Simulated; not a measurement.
The calculation's input:

```
crystal:
  lattice:
    - [2.1376143682, 1.2341522308, 7.9806566239]
    - [-2.1376143682, 1.2341522308, 7.9806566239]
    - [0.0, -2.4683044618, 7.9806566239]
  atoms:
    - { symbol: Tb, position: [0.5, 0.5, 0.5], spin: 6.0 }
    - { symbol: Rb, position: [0.0, 0.0, 0.0] }
    - { symbol: Se, position: [0.76728, 0.76728, 0.76728] }
    - { symbol: Se, position: [0.23272, 0.23272, 0.23272] }
hamiltonian:
  xc: pbe
  pseudopotentials: { kind: paw }
magnetization:
  spin_polarized: true
kpoints:
  mp_grid: { grid: [7, 7, 7] }
scf:
  occupations: { method: fermi_dirac, width: 0.05 }
output:
  forces: true
  stress: true
  eigenvalues: true
  write_density: true
  write_potential: true
  elf: true
  volumetric_format: npy
```

Launched as:

```sh
dft run input.yaml --threads 2 --pin off --max-ram 5120MiB --backend cpu --events-out ev --progress --plain --runs-dir out
```

Below, planes, directions and counts refer to the conventional cell (a = 4.28 Å, b = 4.28 Å, c = 23.94 Å, α = 90.00°, β = 90.00°, γ = 120.00°).

Space group R-3m; the SCF solution may not be the lowest one; no Hubbard U on the f states and no spin–orbit coupling; the program warned that an open shell was started evenly filled; spin-polarised.

These are results of Kohn-Sham DFT of a periodic cell, PBE, built-in PAW, not measurements.

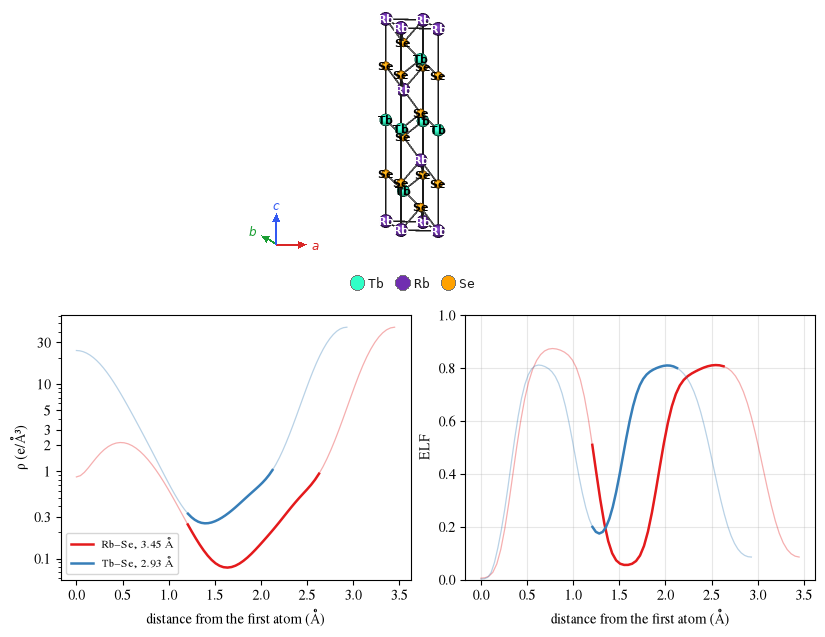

RbTbSe₂. Valence pseudo-density and electron localisation function along straight lines between neighbouring atoms. Thin, pale parts lie inside the atomic spheres. The structure is drawn too.

Core electrons are frozen (PAW), and the valence fields are smoothed inside the atomic spheres.

### What can be read from the curves?

Rb–Se (3.45 Å): ρ at the midpoint is about 0.08 e/Å³; the ELF is about 0.10 at the midpoint: an ionic contact with no shared pair.
Tb–Se (2.93 Å): ρ at the midpoint is about 0.26 e/Å³; the ELF is about 0.35 at the midpoint and 0.15 at its lowest between the atoms; no localised pair shows between them.

Timing: the PBE single point behind this (4 atoms in its input) took 52 s of wall time on 2 threads of Intel Xeon at 2.7 GHz, with a peak memory of 0.62 GiB. The host was shared, and the program was a development build.
